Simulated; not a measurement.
# Band structure of TlCl

TlCl in the cubic space group Pm3̄m, a = 3.694 Å. These bands were calculated with the PBE functional and spin–orbit coupling (a plane-wave cutoff of 420 eV and 8 × 8 × 8 k-points). Dots are the computed points. Zero is the top of the valence band.

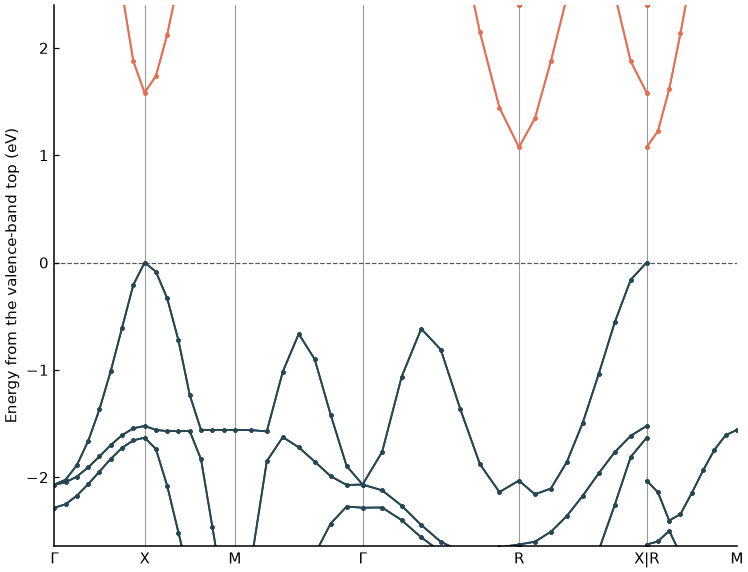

On the lines shown, the highest filled state is at X, the lowest empty one at R. That makes an indirect gap of 1.07 eV. Vertical transitions start at 1.58 eV, at X. PBE as a rule gives too small a gap, so the measured one is probably larger.

Measured cost of the runs behind these results (PBE, spin-orbit, TlCl, 2 atoms, k-mesh 8×8×8, cutoff 420 eV), all on 2 threads of Arm Neoverse V1, shared host:

| run | dense mesh | wall time |
| --- | --- | --- |
| SCF | – | 6.5 s |
| SCF, dense-mesh levels and bands, from a saved state | 16×16×16 | 42 s |
